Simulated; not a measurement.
# 1T-SnS₂ monolayer compressed by 2 %: X-ray emission and the states behind it

1T-SnS₂ monolayer compressed by 2 %, a = 3.566 Å in the plane. Computed with PBEsol (a plane-wave cutoff of 420 eV and 12 × 12 × 1 k-points). Each emission line was made from the density of states around the emitting atom, broadened by 0.2 eV (Gaussian, full width), by the core hole's lifetime and by 0.08 eV more for each eV of depth, for the lifetime of the hole that is left in the band, without transition matrix elements; energies count from the valence-band top, not from the core level.

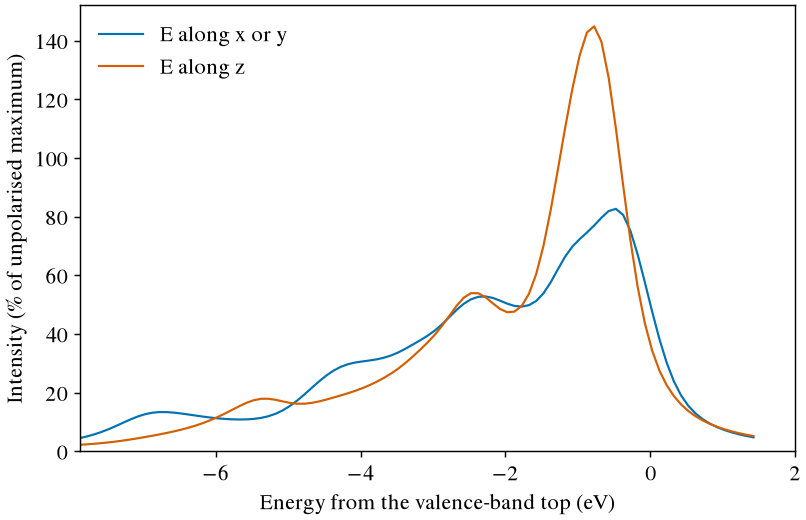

Peaks of over 60 % of a curve's maximum lie at −2.3 and −0.5 eV with E along x or y; −0.8 eV with E along z. The S K-beta line shows p states of S, and light polarised along an axis picks the p orbitals that point along it. The difference between the curves is the anisotropy of these orbitals in the crystal.

Spin–orbit coupling is left out; with Sn it would split and shift some states.

Cost of the run (SCF, states at listed k-points and DOS, PBEsol, SnS2, 3 atoms, k-mesh 12×12×1, cutoff 420 eV): 4.1 s of wall time on 4 threads of Intel Xeon at 2.70GHz, shared host.
